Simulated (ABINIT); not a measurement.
**Te2W (P6_3/mmc): G0W0 in ABINIT against the exchange cutoff**

Wanted: the cheapest exchange cutoff that holds the gap of Te2W (P6_3/mmc).

Program: ABINIT 10.8.3. Level of theory: PBEsol and many-body steps on it, plane waves. Results are calculated unless marked as measured.

### 1. Set-up

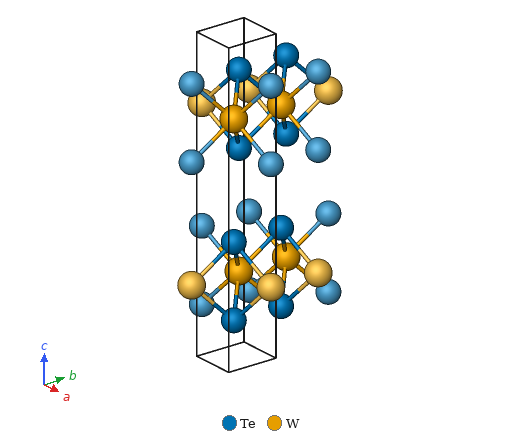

The cell as given, slightly off an axis (tellurium blue, tungsten orange). 1×2×1 cells are drawn. Some periodic images of atoms are drawn too.

The cell and positions are those that the Materials Project relaxed with its own functionals (PBE, PBE+U or r2SCAN), kept fixed. Spin-orbit coupling is left out unless a step names it.

### 2. Screening, 3×3×1 mesh, 139 bands, screening to 106.1 eV

This step: ABINIT 10.8.3; RPA screening on PBEsol, plane waves, norm-conserving pseudopotentials.

The RPA dielectric matrix is built and inverted for each q.

Input file run.abi:

```
acell 3*1.0 Angstrom
rprim 
  3.561546647824 -0.000000000006 0.000000000000
  -1.780773323907 3.084389873782 0.000000000000
  0.000000000000 0.000000000000 14.847225700000
ntypat 2
znucl 52 74
natom 6
typat 1 1 1 1 2 2
xred 
  0.333333333333 0.666666666667 0.870815100000
  0.666666666667 0.333333333333 0.129184900000
  0.666666666667 0.333333333333 0.370815100000
  0.333333333333 0.666666666667 0.629184900000
  0.333333333333 0.666666666667 0.250000000000
  0.666666666667 0.333333333333 0.750000000000
pp_dirpath "pseudos"
pseudos "Te.upf, W.upf"
ecut 34
ngkpt 3 3 1
nshiftk 1
shiftk 0 0 0
kptopt 1
chksymbreak 0
istwfk *1
occopt 1
irdwfk 1
optdriver 3
nband 139
ecuteps 3.9
inclvkb 2
awtr 1
symchi 1
indata_prefix "in"
outdata_prefix "out"
tmpdata_prefix "tmp"
```

On the command line:

```sh
OMP_NUM_THREADS=1 mpirun -n 4 abinit run.abi > log
```

Output:

```text
.Version 10.8.3 of ABINIT. v10.8.2 released Aug 2026.

 Symmetries : space group P6_3/m m c (#194); Bravais hP (primitive hexag.)
[... echo of the input left out ...]
== DATASET  1 ==================================================================
-   mpi_nproc: 4, omp_nthreads: 1 (-1 if OMP is not activated)

--- !DatasetInfo
iteration_state: {dtset: 1, }
dimensions: {natom: 6, nkpt: 3, mband: 139, nsppol: 1, nspinor: 1, nspden: 1, mpw: 10443, }
cutoff_energies: {ecut:  34.0, pawecutdg:  -1.0, }
electrons: {nelect:   9.20000000E+01, charge:   0.00000000E+00, occopt:   1.00000000E+00, tsmear:   1.00000000E-02, }

 SCREENING: Calculation of the susceptibility and dielectric matrices

 Based on a program developped by R.W. Godby, V. Olevano, G. Onida, and L. Reining.
 Incorporated in ABINIT by V. Olevano, G.-M. Rignanese, and M. Torrent.
.Using double precision arithmetic ; gwpc =  8

[... cell and pseudopotentials left out ...]
--------------------------------------------------------------------------------

 ==== K-mesh for the wavefunctions ====
 Number of points in the irreducible wedge :     3
[... list of points left out ...]
 Together with 24 symmetry operations and time-reversal symmetry
 yields     9 points in the full Brillouin Zone.

 ==== Q-mesh for the screening function ====
 Number of points in the irreducible wedge :     3
[... list of points left out ...]
 Together with 24 symmetry operations and time-reversal symmetry
 yields     9 points in the full Brillouin Zone.

 setmesh: FFT mesh size selected  =    24x   24x  100
          total number of points  =        57600

 vcoul_init : cutoff-mode = AUXILIARY_FUNCTION
 q-points for optical limit:   1
     1)      0.000010    0.000020    0.000030

- screening: taking advantage of time-reversal symmetry
- Maximum band index for partially occupied states nbvw = 46
- Remaining bands to be divided among processors   nbcw = 93
- Number of bands treated by each node ~23

 Number of electrons calculated from density =   92.0000; Expected =   92.0000
 average of density, n =  0.083587
 r_s =    1.4188
 omega_plasma =   27.8885 [eV]

 calculating chi0 at frequencies [eV] :
  1    0.000000E+00    0.000000E+00
  2    0.000000E+00    2.788846E+01

--------------------------------------------------------------------------------
  q-point number  1        q = ( 0.000000, 0.000000, 0.000000) [r.l.u.]
--------------------------------------------------------------------------------
[... chi0 elements left out ...]
 For q-point:  0.000010 0.000020 0.000030
  dielectric constant =  27.6211
  dielectric constant without local fields =  32.0294

  Average fulfillment of the sum rule on Im[epsilon] for q-point    1 :     59.87  [%]
[... wings left out ...]
  q-point number  2        q = ( 0.333333, 0.000000, 0.000000) [r.l.u.]
--------------------------------------------------------------------------------
[... chi0 elements left out ...]
  Average fulfillment of the sum rule on Im[epsilon] for q-point    2 :     54.65  [%]

 [... 1 further q-points ...]
```

Run time: 65 s. Hardware: 4 MPI ranks of Arm Neoverse V1, shared host; peak memory 1.7 GiB; 4.3 min of CPU time.

Numbers from this step:

| Quantity | Value |
| --- | --- |
| ε∞ with local fields, on this mesh, along the program's q direction | 27.62 |
| the same without local fields | 32.03 |
| plasma frequency | 27.89 eV |
| plane waves in the screening matrix | 367 |

Local fields lower ε∞ by 14 %. On a Γ-centred mesh this coarse the value itself is usually too large, while a short band sum pulls it down.

### 3. 3.4 Ha

This step: G0W0 on PBEsol, plane waves, norm-conserving pseudopotentials.

Changes to run.abi since step 2:

```diff
@@ -27,8 +27,17 @@
 irdwfk 1
-optdriver 3
+optdriver 4
 nband 139
+gwcalctyp 0
+ecutsigx 3.4
+symsigma 1
+nkptgw 2
+kptgw 
+  0.3333333333 0.3333333333 0.0000000000
+  0.0000000000 0.0000000000 0.0000000000
+bdgw 
+  45 48
+  45 48
 ecuteps 3.9
-inclvkb 2
-awtr 1
-symchi 1
+irdscr 1
+ppmodel 1
 indata_prefix "in"
```

Output:

```text
.Version 10.8.3 of ABINIT. v10.8.2 released Aug 2026.

 Symmetries : space group P6_3/m m c (#194); Bravais hP (primitive hexag.)
[... echo of the input left out ...]
== DATASET  1 ==================================================================
-   mpi_nproc: 4, omp_nthreads: 1 (-1 if OMP is not activated)

--- !DatasetInfo
iteration_state: {dtset: 1, }
dimensions: {natom: 6, nkpt: 3, mband: 139, nsppol: 1, nspinor: 1, nspden: 1, mpw: 10443, }
cutoff_energies: {ecut:  34.0, pawecutdg:  -1.0, }
electrons: {nelect:   9.20000000E+01, charge:   0.00000000E+00, occopt:   1.00000000E+00, tsmear:   1.00000000E-02, }

 SIGMA: Calculation of the GW corrections

 Based on a program developped by R.W. Godby, V. Olevano, G. Onida, and L. Reining.
 Incorporated in ABINIT by V. Olevano, G.-M. Rignanese, and M. Torrent.
.Using double precision arithmetic ; gwpc =  8

[... cell and pseudopotentials left out ...]
--------------------------------------------------------------------------------

 ==== K-mesh for the wavefunctions ====
 Number of points in the irreducible wedge :     3
[... list of points left out ...]
 Together with 24 symmetry operations and time-reversal symmetry
 yields     9 points in the full Brillouin Zone.

 ==== Q-mesh for screening function ====
 Number of points in the irreducible wedge :     3
[... list of points left out ...]
 Together with 24 symmetry operations and time-reversal symmetry
 yields     9 points in the full Brillouin Zone.

 vcoul_init : cutoff-mode = AUXILIARY_FUNCTION
 q-points for optical limit:   1
     1)      0.000010    0.000020    0.000030
 setmesh: FFT mesh size selected  =    24x   24x  100
          total number of points  =        57600

 Number of electrons calculated from density =   92.0000; Expected =   92.0000
 average of density, n =  0.083587
 r_s =    1.4188
 omega_plasma =   27.8885 [eV]

 === KS Band Gaps ===
  >>>> For spin  1
   Minimum direct gap =   0.9397 [eV], located at k-point      :   0.3333  0.3333  0.0000
   Fundamental gap    =   0.9397 [eV], Top of valence bands at :   0.3333  0.3333  0.0000
                                       Bottom of conduction at :   0.3333  0.3333  0.0000
 SIGMA fundamental parameters:
 PLASMON POLE MODEL  1
 number of plane-waves for SigmaX                  329
 number of plane-waves for SigmaC and W            329
 number of plane-waves for wavefunctions         10399
 number of bands                                   139
 number of independent spin polarizations            1
 number of spinorial components                      1
 number of k-points in IBZ                           3
 number of q-points in IBZ                           3
 number of symmetry operations                      24
 number of k-points in BZ                            9
 number of q-points in BZ                            9
 number of frequencies for dSigma/dE                 9
 frequency step for dSigma/dE [eV]                0.25
 number of omega for Sigma on real axis              0
 max omega for Sigma on real axis  [eV]           0.00
 zcut for avoiding poles [eV]                     0.10

 EPSILON^-1 parameters (SCR file):
 dimension of the eps^-1 matrix on file            367
 dimension of the eps^-1 matrix used               329
 number of plane-waves for wavefunctions         10399
 number of bands                                   139
 number of q-points in IBZ                           3
 number of frequencies                               2
 number of real frequencies                          1
 number of imag frequencies                          1

 matrix elements of self-energy operator (all in [eV])

 Perturbative Calculation

--- !SelfEnergy_ee
iteration_state: {dtset: 1, }
kpoint     : [   0.333,    0.333,    0.000, ]
spin       : 1
KS_gap     :    0.940
QP_gap     :    1.712
Delta_QP_KS:    0.772
data: !SigmaeeData |
     Band     E0 <VxcDFT>   SigX SigC(E0)      Z dSigC/dE  Sig(E)    E-E0       E
       45   7.168 -14.377 -13.988   1.496   0.777  -0.287 -12.912   1.464   8.633
       46   7.323 -14.879 -14.363   1.506   0.776  -0.288 -13.310   1.569   8.892
       47   8.263 -15.555  -8.922  -3.601   0.772  -0.295 -13.213   2.341  10.604
       48   8.263 -15.555  -8.922  -3.601   0.772  -0.295 -13.213   2.341  10.604

--- !SelfEnergy_ee
iteration_state: {dtset: 1, }
kpoint     : [   0.000,    0.000,    0.000, ]
spin       : 1
KS_gap     :    3.023
QP_gap     :    2.630
Delta_QP_KS:   -0.393
data: !SigmaeeData |
     Band     E0 <VxcDFT>   SigX SigC(E0)      Z dSigC/dE  Sig(E)    E-E0       E
       45   6.478 -13.801 -13.384   1.314   0.780  -0.283 -12.452   1.349   7.827
       46   7.254 -15.013 -14.090   1.133   0.779  -0.284 -13.411   1.602   8.855
       47  10.277 -13.982  -9.344  -3.115   0.793  -0.260 -12.773   1.209  11.486
       48  10.277 -13.982  -9.344  -3.115   0.793  -0.260 -12.773   1.209  11.486

== END DATASET(S) ==============================================================
================================================================================

 -outvars: echo values of variables after computation  --------
           etotal      0.0000000000E+00
            nband         139
             nkpt           3
          spgroup         194
 [... the other variables as echoed above ...]

 Calculation completed.
```

Wall time 12 s (4 MPI ranks); peak memory 1 GiB; 48 s of CPU time.

This step gave:

```
G0W0 gap on the points computed              : 1.712 eV
starting gap on the mesh                     : 0.9396 eV
k of the valence top                         : 0.3333, 0.3333, 0
k of the conduction bottom                   : 0.3333, 0.3333, 0
Z at the valence top                         : 0.776
Z at the conduction bottom                   : 0.772
least direct G0W0 gap on the computed points : 1.712 eV
```

### 4. 6.8 Ha

Changes to run.abi since step 3:

```diff
@@ -30,3 +30,3 @@
 gwcalctyp 0
-ecutsigx 3.4
+ecutsigx 6.8
 symsigma 1
```

Output:

```text
.Version 10.8.3 of ABINIT. v10.8.2 released Aug 2026.

 Symmetries : space group P6_3/m m c (#194); Bravais hP (primitive hexag.)
[... echo of the input left out ...]
== DATASET  1 ==================================================================
-   mpi_nproc: 4, omp_nthreads: 1 (-1 if OMP is not activated)

--- !DatasetInfo
iteration_state: {dtset: 1, }
dimensions: {natom: 6, nkpt: 3, mband: 139, nsppol: 1, nspinor: 1, nspden: 1, mpw: 10443, }
cutoff_energies: {ecut:  34.0, pawecutdg:  -1.0, }
electrons: {nelect:   9.20000000E+01, charge:   0.00000000E+00, occopt:   1.00000000E+00, tsmear:   1.00000000E-02, }

 SIGMA: Calculation of the GW corrections

 Based on a program developped by R.W. Godby, V. Olevano, G. Onida, and L. Reining.
 Incorporated in ABINIT by V. Olevano, G.-M. Rignanese, and M. Torrent.
.Using double precision arithmetic ; gwpc =  8

[... cell and pseudopotentials left out ...]
--------------------------------------------------------------------------------

 ==== K-mesh for the wavefunctions ====
 Number of points in the irreducible wedge :     3
[... list of points left out ...]
 Together with 24 symmetry operations and time-reversal symmetry
 yields     9 points in the full Brillouin Zone.

 ==== Q-mesh for screening function ====
 Number of points in the irreducible wedge :     3
[... list of points left out ...]
 Together with 24 symmetry operations and time-reversal symmetry
 yields     9 points in the full Brillouin Zone.

 vcoul_init : cutoff-mode = AUXILIARY_FUNCTION
 q-points for optical limit:   1
     1)      0.000010    0.000020    0.000030
 setmesh: FFT mesh size selected  =    24x   24x  108
          total number of points  =        62208

 Number of electrons calculated from density =   92.0000; Expected =   92.0000
[...]
number of omega for Sigma on real axis              0
 max omega for Sigma on real axis  [eV]           0.00
 zcut for avoiding poles [eV]                     0.10

 EPSILON^-1 parameters (SCR file):
 dimension of the eps^-1 matrix on file            367
 dimension of the eps^-1 matrix used               367
 number of plane-waves for wavefunctions         10399
 number of bands                                   139
 number of q-points in IBZ                           3
 number of frequencies                               2
 number of real frequencies                          1
 number of imag frequencies                          1

 matrix elements of self-energy operator (all in [eV])

 Perturbative Calculation

--- !SelfEnergy_ee
iteration_state: {dtset: 1, }
kpoint     : [   0.333,    0.333,    0.000, ]
spin       : 1
KS_gap     :    0.940
QP_gap     :    1.606
Delta_QP_KS:    0.666
data: !SigmaeeData |
     Band     E0 <VxcDFT>   SigX SigC(E0)      Z dSigC/dE  Sig(E)    E-E0       E
       45   7.168 -14.377 -14.952   1.493   0.777  -0.287 -13.664   0.713   7.881
       46   7.323 -14.879 -15.389   1.503   0.776  -0.289 -14.108   0.770   8.093
       47   8.263 -15.555 -10.098  -3.596   0.772  -0.296 -14.118   1.436   9.699
[...]
--- !SelfEnergy_ee
iteration_state: {dtset: 1, }
kpoint     : [   0.000,    0.000,    0.000, ]
spin       : 1
KS_gap     :    3.023
QP_gap     :    2.867
Delta_QP_KS:   -0.156
data: !SigmaeeData |
     Band     E0 <VxcDFT>   SigX SigC(E0)      Z dSigC/dE  Sig(E)    E-E0       E
[...]
47  10.277 -13.982 -10.070  -3.113   0.793  -0.260 -13.348   0.634  10.911
       48  10.277 -13.982 -10.070  -3.113   0.793  -0.260 -13.348   0.634  10.911

== END DATASET(S) ==============================================================
================================================================================

 -outvars: echo values of variables after computation  --------
           etotal      0.0000000000E+00
            nband         139
             nkpt           3
          spgroup         194
 [... the other variables as echoed above ...]

 Calculation completed.
```

It took 13 s on 4 MPI ranks; peak memory 1 GiB.

Numbers from this step:

```yaml
g0w0_gap_on_the_points_computed: 1.606 eV
starting_gap_on_the_mesh: 0.9396 eV
k_of_the_valence_top: 0.3333, 0.3333, 0
k_of_the_conduction_bottom: 0.3333, 0.3333, 0
z_at_the_valence_top: 0.776
z_at_the_conduction_bottom: 0.772
least_direct_g0w0_gap_on_the_computed_points: 1.606 eV
```

### 5. 13.6 Ha

The self-energy is evaluated for the states that the input lists, and the levels follow from it, in one-shot runs by the linearised quasiparticle equation.

Changes to run.abi since step 4:

```diff
@@ -30,3 +30,3 @@
 gwcalctyp 0
-ecutsigx 6.8
+ecutsigx 13.6
 symsigma 1
```

Output:

```text
.Version 10.8.3 of ABINIT. v10.8.2 released Aug 2026.

 Symmetries : space group P6_3/m m c (#194); Bravais hP (primitive hexag.)
[... echo of the input left out ...]
== DATASET  1 ==================================================================
-   mpi_nproc: 4, omp_nthreads: 1 (-1 if OMP is not activated)

--- !DatasetInfo
iteration_state: {dtset: 1, }
dimensions: {natom: 6, nkpt: 3, mband: 139, nsppol: 1, nspinor: 1, nspden: 1, mpw: 10443, }
cutoff_energies: {ecut:  34.0, pawecutdg:  -1.0, }
[...]
Band     E0 <VxcDFT>   SigX SigC(E0)      Z dSigC/dE  Sig(E)    E-E0       E
[...]
47  10.277 -13.982 -10.355  -3.113   0.793  -0.260 -13.575   0.407  10.684
       48  10.277 -13.982 -10.355  -3.113   0.793  -0.260 -13.575   0.407  10.684

== END DATASET(S) ==============================================================
================================================================================

 -outvars: echo values of variables after computation  --------
           etotal      0.0000000000E+00
            nband         139
             nkpt           3
          spgroup         194
 [... the other variables as echoed above ...]

 Calculation completed.
```

The job ended after 14 s (4 MPI ranks; peak memory 1 GiB; 54 s of CPU time).

This step gave:

| Quantity | Value |
| --- | --- |
| G0W0 gap on the points computed | 1.573 eV |
| starting gap on the mesh | 0.9396 eV |
| k of the valence top | 0.3333, 0.3333, 0 |
| k of the conduction bottom | 0.3333, 0.3333, 0 |
| least direct G0W0 gap on the computed points | 1.573 eV |

The gap on the mesh goes from 0.94 eV to 1.57 eV, a correction of +0.63 eV.

[end of part 1 of 2]

[Paths, hosts, dates, memory and timing lines, banners, echoed tables and standing remarks are left out of the program output.]

[Logs are printed without paths, hosts, clocks, repeated set-up lines and the standing remarks that a program may print on its own settings, such as how far it seeks lower states.]

[Runs of the session that timed out or met a known fault of the program may be left out.]

[Hosts, paths, dates, database ids (printed as entryN), source tags and the programs' standing remarks are cut or masked in the printed files.]

[G0W0 gaps are taken among the corrected bands and points alone; a level outside them can change the order at an edge.]

[Where the unnamed code stands beside ABINIT at settings called matched, ABINIT's density can come from a denser mesh and the files from another edition; pairs whose starting gaps differed by over 0.03 eV were left out, so agreement reads better than it is.]
